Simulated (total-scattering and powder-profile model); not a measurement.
# Peak widths in the powder pattern of Cs₂Se: size and strain

Cs₂Se in the orthorhombic space group Fdd2, with a = 10.429 Å, b = 21.269 Å and c = 5.588 Å (computed by DFT). The lines were simulated for Cu Kα₁ radiation with everything equal but the crystallites: large ones, ones of 100 nm and 30 nm, and ones with a microstrain of 0.4 %. The left panel shows the shape that the simulation gives one line, without its neighbours; the right one shows the widths of all lines.

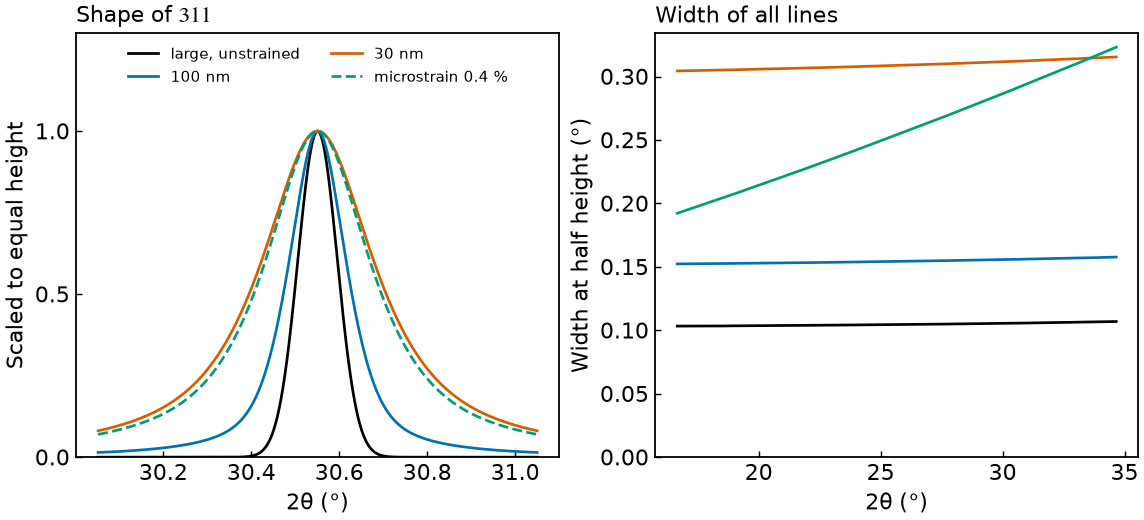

(311) at 30.6° is 0.106° wide for large, unstrained crystallites, which is the instrument's share, and 0.312° for crystallites of 30 nm. Scherrer's formula D = 0.9λ/(β cos θ), with the difference of 0.206° as β, gives 40 nm against the 30 nm put in; the two widths don't simply add, since the instrument's part is Gaussian and that of the size Lorentzian. Microstrain, a spread of the lattice constants, broadens lines by 4ε tan θ and so acts most at high angles (0.192° to 0.323° wide over this range at 0.4 %), while the size broadens them by 1/cos θ, nearly evenly at low angles. That difference tells the two apart. The structure is taken as given: this run doesn't tell whether it is the form that the compound takes at room conditions.
